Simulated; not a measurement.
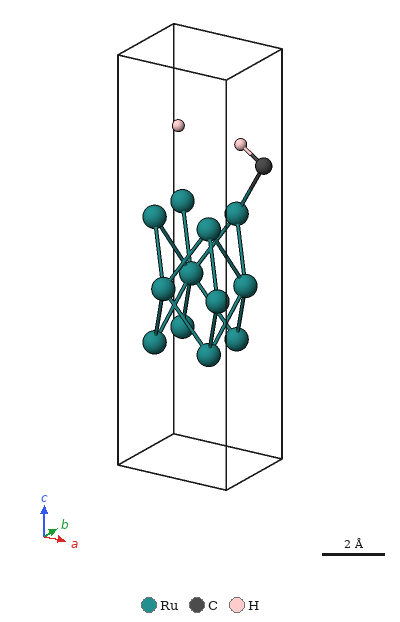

**Figure 1.** The starting structure (ball-and-stick view of the cell of the calculation, with the vacuum cut short, seen slightly off an axis). An atom can appear more than once, as a periodic image.

Geometry relaxation of Ru12H2C (part 1 of 3)

Ru12H2C (slab, 15 atoms in the cell), computed with DFT PBE+D3(BJ), scalar-relativistic, plane waves, PAW, no spin polarisation.

The structure derives from an entry of the Crystallography Open Database. The input holds or restrains some coordinates. Forces given for the steps count only the free coordinates.

## Input file
```yaml
crystal:
  lattice:
    - [5.3951895541, 0.0, 0.0]
    - [-2.697594777, 4.672371212, 0.0]
    - [0.0, 0.0, 23.8753382569]
  atoms:
    - { symbol: Ru, position: [0.1666666667, 0.3333333333, 0.3560158984] }
    - { symbol: Ru, position: [0.1666666667, 0.8333333333, 0.3560158984] }
    - { symbol: Ru, position: [0.6666666667, 0.3333333333, 0.3560158984] }
    - { symbol: Ru, position: [0.6666666667, 0.8333333333, 0.3560158984] }
    - { symbol: Ru, position: [0.3333333333, 0.1666666667, 0.44275018] }
    - { symbol: Ru, position: [0.3333333333, 0.6666666667, 0.44275018] }
    - { symbol: Ru, position: [0.8333333333, 0.1666666667, 0.44275018] }
    - { symbol: Ru, position: [0.8333333333, 0.6666666667, 0.44275018] }
    - { symbol: Ru, position: [0.1666666667, 0.3333333333, 0.5294846069] }
    - { symbol: Ru, position: [0.1666666667, 0.8333333333, 0.5294846069] }
    - { symbol: Ru, position: [0.6666666667, 0.3333333333, 0.5294846069] }
    - { symbol: Ru, position: [0.6666666667, 0.8333333333, 0.5294846069] }
    - { symbol: C, position: [0.9166666667, 0.8333333333, 0.6040385245] }
    - { symbol: H, position: [0.7299487622, 0.7836307644, 0.6295678074] }
    - { symbol: H, position: [1.1033845712, 0.8830359023, 0.6295678074] }
basis:
  ecutwfc: 420
kpoints:
  mp_grid: { grid: [6, 6, 1] }
hamiltonian:
  xc: pbe
  dispersion: d3bj
scf:
  occupations: { method: gaussian, width: 0.1 }
output:
  forces: true
  eigenvalues: true
  write_density: true
  write_potential: true
  elf: true
  volumetric_format: npy
relax:
  adjacent_minimum: "off"
  f_tol: 0.03
  max_steps: 70
  constraints: [{ sites: [0, 1, 2, 3] }]
efield:
  axis: 3
  dipole_correction: true
```

Hardware: 8 threads of Intel Xeon @ 2.50GHz (Skylake/Cascade Lake), 189 GiB of memory available, shared host.

Run as:
```bash
dft run input.yaml --threads 8 --pin off --max-ram 22528MiB --backend cpu --events-out ev --progress --plain --runs-dir out
```

## Log
```
Engine: dft, x86_64-unknown-linux-gnu
Pseudopotentials: kind: paw
Pseudopotential: Ru, paw, valence charge 16, recommended cutoff 420 eV (normal), Ru.paw
Pseudopotential: C, paw, valence charge 4, recommended cutoff 420 eV (normal), C.paw
Pseudopotential: H, paw, valence charge 1, recommended cutoff 420 eV (normal), H.paw
Functional definition: PBE
  parameter kappa = 0.804
  parameter beta = 0.06672455060314922
  exchange = pbe_x(kappa = kappa, mu = beta*pi^2/3)
  correlation = pbe_c(beta = beta)
Crystal: 15 atoms, lattice volume = 601.857 Å³
Basis set: ecut = 420 eV, 11653 PW (Γ), exchange–correlation on 80×80×320 points (8 copies of the dense FFT grid, shifted against one another)
Bands: 119, of which v1, the nominal top of the filled ones, is band 99 counted from 1 (98 counted from 0)
Symmetry: 1 space group operations
Space group: P1 (ITA 1), of the structure as read, at distance tolerance 8.4e-5 Å
k-points: 20 of 36 (time reversal used)
Non-local potential: Ru, projectors of the file, l = 0: 3, l = 1: 2, l = 2: 2, l = 3: 1
Non-local potential: C, projectors of the file, l = 0: 2, l = 1: 2, l = 2: 1
Non-local potential: H, projectors of the file, l = 0: 2, l = 1: 1
PAW form: soft (Blöchl's): semilocal exchange-correlation on the pseudo side does not see the compensation charge
PAW one-centre angular grid: Ru, 590 points (default); XC on 64 Gauss nodes
PAW one-centre angular grid: C, 110 points (default); XC on 64 Gauss nodes
PAW one-centre angular grid: H, 110 points (default); XC on 64 Gauss nodes
Initial density: superposition of atomic densities (neutral atoms: chi_scale 0, normalization atom), corrected by the library's trained network
Initial wavefunctions: pseudopotential atomic-orbital guess
Functional: x = pbe(κ = 0.804, μ = 0.2195149727645171), c = pbe(β = 0.06672455060314922)
SCF iter   1: F=—  HF=-70823.910051 eV  |F-HF|=—  |Δ(HF+E_count)|=         —  Δρ=1.23e-2  dr2=5.08e0  ethr=1.77e-3  p=0.181 e·Å  D=5.45e-2 V/Å  ΔV_dip=-1.30 eV  dr2_dipole=1.06e0  V_vac-E_F(+/−)=3.38/4.69 eV  ⟨swp⟩=8.1  Hψ=10302  notcnv=0
efield: sawtooth ramp at fractional position 0.9428 (placed from the atoms, in the widest stretch of the axis that holds none; the zero of the levels goes with the place), width 0.1000; the density the first Hamiltonian is built on has a dipole p = 0.181 e·Å; the dipole correction subtracts the counter field D = 5.45e-2 V/Å, which shifts the + side's vacuum level by -1.30 eV against the − side's; the planar-averaged density in the ramp window peaks in size at 1.1e-5 e/Å³
preconditioner: auto → LDOS  [metal: Δε(μ)=0.017 eV  Ē_g=4.664 eV  σ=0.100 eV  W_gap=0.09  n_scr=94 (ndim 8)  ℏωp=15.3 eV  f_vac=0.640  D(μ)=8.25/eV (n_scr^D=52)  β→1.0]
SCF iter   2: F=—  HF=-70823.879140 eV  |F-HF|=—  |Δ(HF+E_count)|=   3.09e-2  Δρ=1.33e-2  dr2=4.70e0  ethr=1.77e-3  p=0.120 e·Å  D=3.62e-2 V/Å  ΔV_dip=-0.86 eV  dr2_dipole=6.84e-1  V_vac-E_F(+/−)=4.10/4.97 eV  ⟨swp⟩=2.0  Hψ=2936  notcnv=0  defer=171
SCF iter   3: F=—  HF=-70823.715667 eV  |F-HF|=—  |Δ(HF+E_count)|=   1.63e-1  Δρ=2.40e-3  dr2=1.96e-1  ethr=1.77e-3  p=0.141 e·Å  D=4.25e-2 V/Å  ΔV_dip=-1.02 eV  dr2_dipole=4.89e-2  V_vac-E_F(+/−)=3.97/4.99 eV  ⟨swp⟩=2.2  Hψ=2576  notcnv=0  defer=171
SCF iter   4: F=—  HF=-70823.712809 eV  |F-HF|=—  |Δ(HF+E_count)|=   2.86e-3  Δρ=1.55e-3  dr2=3.76e-2  ethr=9.89e-5  p=0.135 e·Å  D=4.06e-2 V/Å  ΔV_dip=-0.97 eV  dr2_dipole=7.40e-5  V_vac-E_F(+/−)=4.10/5.07 eV  ⟨swp⟩=2.0  Hψ=3708  notcnv=0  defer=100
SCF iter   5: F=—  HF=-70823.710615 eV  |F-HF|=—  |Δ(HF+E_count)|=   2.19e-3  Δρ=4.77e-4  dr2=4.54e-3  ethr=1.90e-5  p=0.133 e·Å  D=4.01e-2 V/Å  ΔV_dip=-0.96 eV  dr2_dipole=6.69e-4  V_vac-E_F(+/−)=4.14/5.10 eV  ⟨swp⟩=1.7  Hψ=2764  notcnv=0  defer=99
SCF iter   6: F=—  HF=-70823.711293 eV  |F-HF|=—  |Δ(HF+E_count)|=   6.78e-4  Δρ=1.72e-4  dr2=2.70e-4  ethr=2.29e-6  p=0.134 e·Å  D=4.02e-2 V/Å  ΔV_dip=-0.96 eV  dr2_dipole=1.71e-5  V_vac-E_F(+/−)=4.15/5.11 eV  ⟨swp⟩=2.0  Hψ=3041  notcnv=0  defer=99
SCF iter   7: F=—  HF=-70823.711362 eV  |F-HF|=—  |Δ(HF+E_count)|=   6.96e-5  Δρ=7.38e-5  dr2=6.18e-5  ethr=1.37e-7  p=0.134 e·Å  D=4.03e-2 V/Å  ΔV_dip=-0.96 eV  dr2_dipole=4.01e-6  V_vac-E_F(+/−)=4.15/5.12 eV  ⟨swp⟩=2.2  Hψ=3343  notcnv=0  defer=103
SCF iter   8: F=-70823.711371 eV  HF=-70823.711371 eV  |F-HF|=6.92e-7  |Δ(HF+E_count)|=   9.30e-6  Δρ=2.30e-5  dr2=6.47e-6  ethr=1.14e-8  p=0.135 e·Å  D=4.05e-2 V/Å  ΔV_dip=-0.97 eV  dr2_dipole=7.59e-7  V_vac-E_F(+/−)=4.15/5.12 eV  ⟨swp⟩=24.4  Hψ=25357  notcnv=0
SCF 1 converged in 8 iterations: F = -70823.711371 eV  dr2 = 6.47e-6
  Residual-converged pass: ⟨swp⟩=1.1  Hψ=2461  notcnv=0  max |occ|·‖R‖ = 7.1e-9 eV (tolerance 1.0e-8 eV)  dr2=6.47e-6  dr2_onsite=8.32e-8  max |Δocc| = 1.1e-10
  greatest PAW one-centre occupation: 0.998 electrons in one spin orbital (limit 2), on the Ru atom at site 0 (counted from 0), in its partial waves of l = 0
relax step   1: F+E_penalty+E_count = -70823.71137076 eV  Δ(F+E_penalty+E_count) = +0.000e0 eV  max|allowed force component| = 2.174e0 eV/Å  Δτ_max = 0.0000 Å  (8 SCF iters, dr2 threshold 2.25e-5 eV, accepted)
Initial density: handed on by an earlier stage of this run
Initial wavefunctions: those handed on with the density
iter 1 solved again at ethr=2.09e-4 eV; its pass at ethr=3.10e-3 eV (dr2=4.14e-1 eV) is discarded
SCF iter   1: F=—  HF=-70824.003446 eV  |F-HF|=—  |Δ(HF+E_count)|=         —  Δρ=8.14e-3  dr2=4.20e-1  ethr=2.09e-4  p=0.135 e·Å  D=4.05e-2 V/Å  ΔV_dip=-0.97 eV  dr2_dipole=3.37e-2  V_vac-E_F(+/−)=4.16/5.13 eV  ⟨swp⟩=1.4  Hψ=8586  notcnv=0  defer=107
efield: sawtooth ramp at fractional position 0.9428 (handed on by an earlier solve), width 0.1000; the density the first Hamiltonian is built on has a dipole p = 0.135 e·Å; the dipole correction subtracts the counter field D = 4.05e-2 V/Å, which shifts the + side's vacuum level by -0.97 eV against the − side's; the planar-averaged density in the ramp window peaks in size at 1.1e-6 e/Å³
preconditioner: auto → LDOS  [metal: Δε(μ)=0.015 eV  Ē_g=4.672 eV  σ=0.100 eV  W_gap=0.08  n_scr=94 (ndim 8)  ℏωp=15.3 eV  f_vac=0.638  D(μ)=9.10/eV (n_scr^D=54)  β→1.0]
SCF iter   2: F=—  HF=-70823.971886 eV  |F-HF|=—  |Δ(HF+E_count)|=   3.16e-2  Δρ=3.36e-3  dr2=1.91e-1  ethr=2.09e-4  p=0.154 e·Å  D=4.62e-2 V/Å  ΔV_dip=-1.10 eV  dr2_dipole=2.33e-2  V_vac-E_F(+/−)=4.01/5.11 eV  ⟨swp⟩=3.0  Hψ=3553  notcnv=0  defer=107
SCF iter   3: F=—  HF=-70823.961790 eV  |F-HF|=—  |Δ(HF+E_count)|=   1.01e-2  Δρ=1.63e-3  dr2=4.62e-2  ethr=9.67e-5  p=0.142 e·Å  D=4.28e-2 V/Å  ΔV_dip=-1.02 eV  dr2_dipole=6.72e-3  V_vac-E_F(+/−)=4.09/5.11 eV  ⟨swp⟩=2.0  Hψ=3467  notcnv=0  defer=107
SCF iter   4: F=—  HF=-70823.958259 eV  |F-HF|=—  |Δ(HF+E_count)|=   3.53e-3  Δρ=3.82e-4  dr2=3.19e-3  ethr=2.33e-5  p=0.141 e·Å  D=4.25e-2 V/Å  ΔV_dip=-1.01 eV  dr2_dipole=6.27e-4  V_vac-E_F(+/−)=4.10/5.11 eV  ⟨swp⟩=2.0  Hψ=3237  notcnv=0  defer=112
SCF iter   5: F=—  HF=-70823.958028 eV  |F-HF|=—  |Δ(HF+E_count)|=   2.31e-4  Δρ=1.62e-4  dr2=3.46e-4  ethr=1.61e-6  p=0.141 e·Å  D=4.24e-2 V/Å  ΔV_dip=-1.01 eV  dr2_dipole=1.37e-5  V_vac-E_F(+/−)=4.10/5.11 eV  ⟨swp⟩=2.0  Hψ=3268  notcnv=0  defer=112
SCF iter   6: F=-70823.957978 eV  HF=-70823.958012 eV  |F-HF|=3.41e-5  |Δ(HF+E_count)|=   1.54e-5  Δρ=5.18e-5  dr2=4.34e-5  ethr=5.05e-8  p=0.141 e·Å  D=4.23e-2 V/Å  ΔV_dip=-1.01 eV  dr2_dipole=8.23e-6  V_vac-E_F(+/−)=4.10/5.11 eV  ⟨swp⟩=22.4  Hψ=26437  notcnv=0
SCF 2 converged in 6 iterations: F = -70823.957978 eV  dr2 = 4.34e-5
relax step   2: F+E_penalty+E_count = -70823.95797831 eV  Δ(F+E_penalty+E_count) = -2.466e-1 eV  max|allowed force component| = 5.793e-1 eV/Å  Δτ_max = 0.1945 Å  (6 SCF iters, dr2 threshold 1.00e-4 eV, accepted)
[... from here on the SCF iterations and repeated set-up lines of each step are left out, up to the last step ...]
SCF 3 converged in 7 iterations: F = -70824.046067 eV  dr2 = 1.34e-6
relax step   3: F+E_penalty+E_count = -70824.04606718 eV  Δ(F+E_penalty+E_count) = -8.809e-2 eV  max|allowed force component| = 5.804e-1 eV/Å  Δτ_max = 0.1940 Å  (7 SCF iters, dr2 threshold 2.10e-5 eV, accepted)
SCF 4 converged in 6 iterations: F = -70824.131900 eV  dr2 = 1.27e-5
relax step   4: F+E_penalty+E_count = -70824.13190014 eV  Δ(F+E_penalty+E_count) = -8.583e-2 eV  max|allowed force component| = 9.258e-1 eV/Å  Δτ_max = 0.1936 Å  (6 SCF iters, dr2 threshold 2.39e-5 eV, accepted)
SCF 5 converged in 6 iterations: F = -70824.226657 eV  dr2 = 2.65e-5
relax step   5: F+E_penalty+E_count = -70824.22665696 eV  Δ(F+E_penalty+E_count) = -9.476e-2 eV  max|allowed force component| = 8.208e-1 eV/Å  Δτ_max = 0.1908 Å  (6 SCF iters, dr2 threshold 1.00e-4 eV, accepted)
SCF 6 converged in 6 iterations: F = -70824.318392 eV  dr2 = 1.85e-5
relax step   6: F+E_penalty+E_count = -70824.31839160 eV  Δ(F+E_penalty+E_count) = -9.173e-2 eV  max|allowed force component| = 5.572e-1 eV/Å  Δτ_max = 0.2000 Å  (6 SCF iters, dr2 threshold 1.00e-4 eV, accepted)
SCF 7 converged in 6 iterations: F = -70824.403422 eV  dr2 = 1.36e-5
relax step   7: F+E_penalty+E_count = -70824.40342239 eV  Δ(F+E_penalty+E_count) = -8.503e-2 eV  max|allowed force component| = 2.787e-1 eV/Å  Δτ_max = 0.1942 Å  (6 SCF iters, dr2 threshold 1.00e-4 eV, accepted)
SCF 8 converged in 6 iterations: F = -70824.467802 eV  dr2 = 1.49e-5
relax step   8: F+E_penalty+E_count = -70824.46780185 eV  Δ(F+E_penalty+E_count) = -6.438e-2 eV  max|allowed force component| = 3.317e-1 eV/Å  Δτ_max = 0.2000 Å  (6 SCF iters, dr2 threshold 1.94e-5 eV, accepted)
SCF 9 converged in 6 iterations: F = -70824.526545 eV  dr2 = 2.01e-5
relax step   9: F+E_penalty+E_count = -70824.52654500 eV  Δ(F+E_penalty+E_count) = -5.874e-2 eV  max|allowed force component| = 4.567e-1 eV/Å  Δτ_max = 0.1912 Å  (6 SCF iters, dr2 threshold 2.75e-5 eV, accepted)
SCF 10 converged in 6 iterations: F = -70824.553433 eV  dr2 = 1.85e-5
relax step  10: F+E_penalty+E_count = -70824.55343308 eV  Δ(F+E_penalty+E_count) = -2.689e-2 eV  max|allowed force component| = 4.638e-1 eV/Å  Δτ_max = 0.1923 Å  (6 SCF iters, dr2 threshold 1.00e-4 eV, accepted)
SCF 11 converged in 6 iterations: F = -70824.594547 eV  dr2 = 1.74e-5
relax step  11: F+E_penalty+E_count = -70824.59454749 eV  Δ(F+E_penalty+E_count) = -4.111e-2 eV  max|allowed force component| = 3.291e-1 eV/Å  Δτ_max = 0.1595 Å  (6 SCF iters, dr2 threshold 1.00e-4 eV, accepted)
SCF 12 converged in 6 iterations: F = -70824.609681 eV  dr2 = 1.57e-5
relax step  12: F+E_penalty+E_count = -70824.60968106 eV  Δ(F+E_penalty+E_count) = -1.513e-2 eV  max|allowed force component| = 6.523e-1 eV/Å  Δτ_max = 0.1942 Å  (6 SCF iters, dr2 threshold 5.45e-5 eV, accepted)
SCF 13 converged in 5 iterations: F = -70824.621996 eV  dr2 = 2.07e-5
relax step  13: F+E_penalty+E_count = -70824.62199551 eV  Δ(F+E_penalty+E_count) = -1.231e-2 eV  max|allowed force component| = 3.432e-1 eV/Å  Δτ_max = 0.0462 Å  (5 SCF iters, dr2 threshold 1.00e-4 eV, accepted)
SCF 14 converged in 5 iterations: F = -70824.621303 eV  dr2 = 1.08e-5
relax step  14: F+E_penalty+E_count = -70824.62130327 eV  Δ(F+E_penalty+E_count) = +6.922e-4 eV  max|allowed force component| = 2.811e-1 eV/Å  Δτ_max = 0.0406 Å  (5 SCF iters, dr2 threshold 3.26e-5 eV, rejected (line search))
SCF iter   1: F=—  HF=-70824.624578 eV  |F-HF|=—  |Δ(HF+E_count)|=         —  Δρ=5.72e-4  dr2=1.80e-3  ethr=1.36e-5  p=0.119 e·Å  D=3.57e-2 V/Å  ΔV_dip=-0.85 eV  dr2_dipole=1.87e-4  V_vac-E_F(+/−)=4.19/5.04 eV  ⟨swp⟩=3.0  Hψ=4037  notcnv=0  defer=43
efield: sawtooth ramp at fractional position 0.9428 (handed on by an earlier solve), width 0.1000; the density the first Hamiltonian is built on has a dipole p = 0.119 e·Å; the dipole correction subtracts the counter field D = 3.57e-2 V/Å, which shifts the + side's vacuum level by -0.85 eV against the − side's; the planar-averaged density in the ramp window peaks in size at 2.0e-6 e/Å³
preconditioner: auto → LDOS  [metal: Δε(μ)=0.023 eV  Ē_g=4.734 eV  σ=0.100 eV  W_gap=0.13  n_scr=94 (ndim 8)  ℏωp=15.3 eV  f_vac=0.641  D(μ)=7.17/eV (n_scr^D=40)  β→1.0]
SCF iter   2: F=—  HF=-70824.624641 eV  |F-HF|=—  |Δ(HF+E_count)|=   6.31e-5  Δρ=4.15e-4  dr2=3.14e-3  ethr=9.11e-7  p=0.116 e·Å  D=3.50e-2 V/Å  ΔV_dip=-0.84 eV  dr2_dipole=3.89e-4  V_vac-E_F(+/−)=4.20/5.04 eV  ⟨swp⟩=3.0  Hψ=3799  notcnv=0  defer=43
SCF iter   3: F=—  HF=-70824.624535 eV  |F-HF|=—  |Δ(HF+E_count)|=   1.05e-4  Δρ=2.61e-4  dr2=1.20e-3  ethr=9.11e-7  p=0.117 e·Å  D=3.52e-2 V/Å  ΔV_dip=-0.84 eV  dr2_dipole=1.38e-4  V_vac-E_F(+/−)=4.20/5.04 eV  ⟨swp⟩=2.0  Hψ=3268  notcnv=0  defer=43
SCF iter   4: F=—  HF=-70824.624487 eV  |F-HF|=—  |Δ(HF+E_count)|=   4.82e-5  Δρ=8.37e-5  dr2=1.20e-4  ethr=6.08e-7  p=0.117 e·Å  D=3.52e-2 V/Å  ΔV_dip=-0.84 eV  dr2_dipole=1.53e-5  V_vac-E_F(+/−)=4.20/5.04 eV  ⟨swp⟩=1.2  Hψ=2293  notcnv=0  defer=43
SCF iter   5: F=—  HF=-70824.624473 eV  |F-HF|=—  |Δ(HF+E_count)|=   1.43e-5  Δρ=2.40e-5  dr2=8.38e-6  ethr=6.08e-8  p=0.117 e·Å  D=3.52e-2 V/Å  ΔV_dip=-0.84 eV  dr2_dipole=6.39e-7  V_vac-E_F(+/−)=4.20/5.04 eV  ⟨swp⟩=2.0  Hψ=3265  notcnv=0  defer=43
SCF iter   6: F=—  HF=-70824.624959 eV  |F-HF|=—  |Δ(HF+E_count)|=   4.86e-4  Δρ=4.71e-6  dr2=2.83e-7  ethr=4.23e-9  p=0.117 e·Å  D=3.52e-2 V/Å  ΔV_dip=-0.84 eV  dr2_dipole=9.98e-9  V_vac-E_F(+/−)=4.20/5.04 eV  ⟨swp⟩=2.0  Hψ=3309  notcnv=0  defer=43
SCF iter   7: F=-70824.624959 eV  HF=-70824.624959 eV  |F-HF|=8.14e-8  |Δ(HF+E_count)|=   9.04e-8  Δρ=1.66e-6  dr2=1.77e-8  ethr=5.05e-11  p=0.117 e·Å  D=3.52e-2 V/Å  ΔV_dip=-0.84 eV  dr2_dipole=1.94e-11  V_vac-E_F(+/−)=4.20/5.04 eV  ⟨swp⟩=18.4  Hψ=20539  notcnv=0
SCF 15 converged in 7 iterations: F = -70824.624959 eV  dr2 = 1.77e-8
relax step  15: F+E_penalty+E_count = -70824.62495886 eV  Δ(F+E_penalty+E_count) = -2.963e-3 eV  max|allowed force component| = 1.691e-2 eV/Å  Δτ_max = 0.0196 Å  (7 SCF iters, accepted)
```

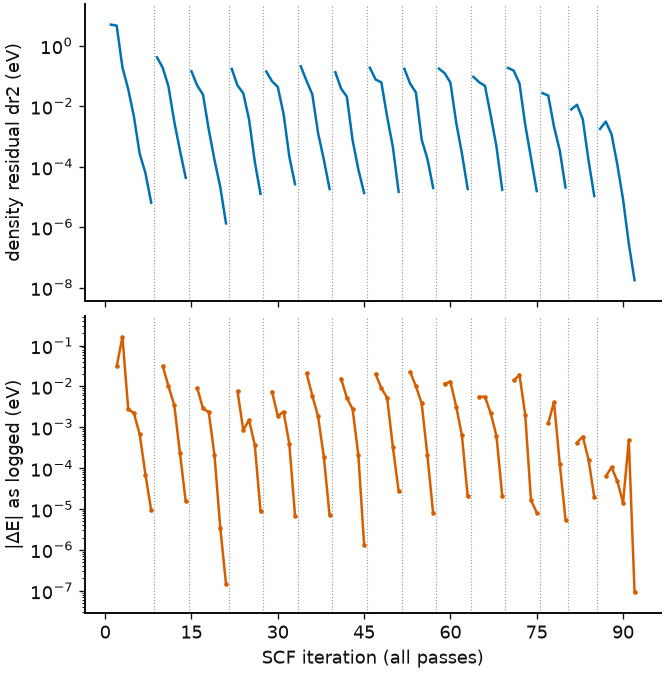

**Figure 2.** Convergence of the self-consistent field: density residual dr2 and size of the energy change against the SCF iteration. The dotted lines part the SCF passes of the relaxation: geometry steps, rejected trials and re-solves on a re-selected basis. The 15 passes take 5 to 8 iterations each, 92 in all.

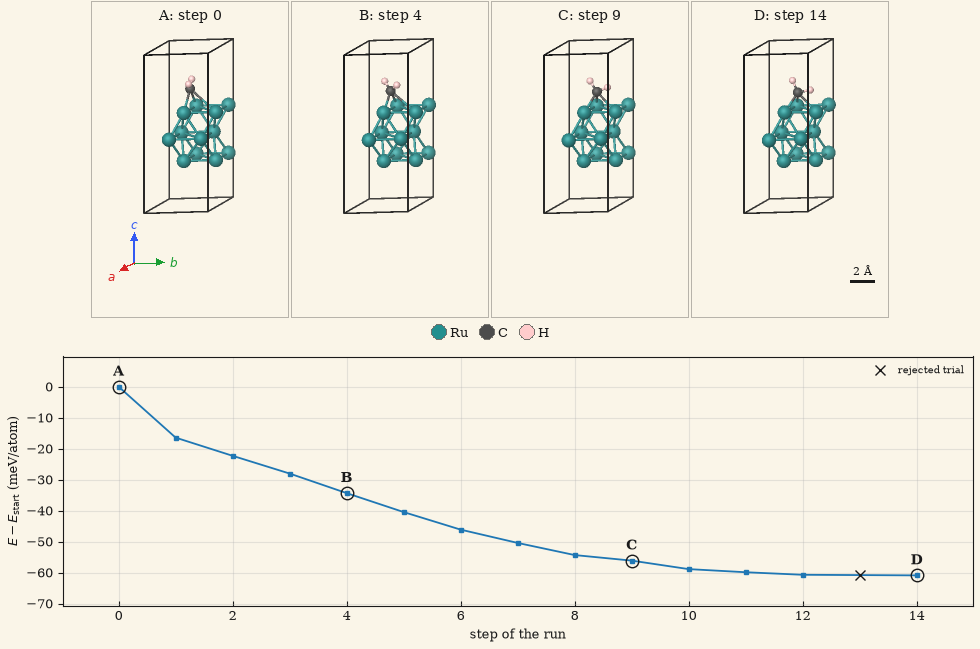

**Figure 3.** Frames of the restrained relaxation (ball-and-stick view of the cell of the calculation, with the vacuum cut short (origin shifted), seen slightly off an axis) above the curves, on which the letters mark them (the first geometry is step 0 here and step 1 in the log).

The PBE+D3(BJ) relaxation behind this (15 atoms in its input) took 8.4 min of wall time on 8 threads of Intel Xeon at 2.5 GHz (Skylake/Cascade Lake). The machine was shared, so the time is rough. The program was a development build.
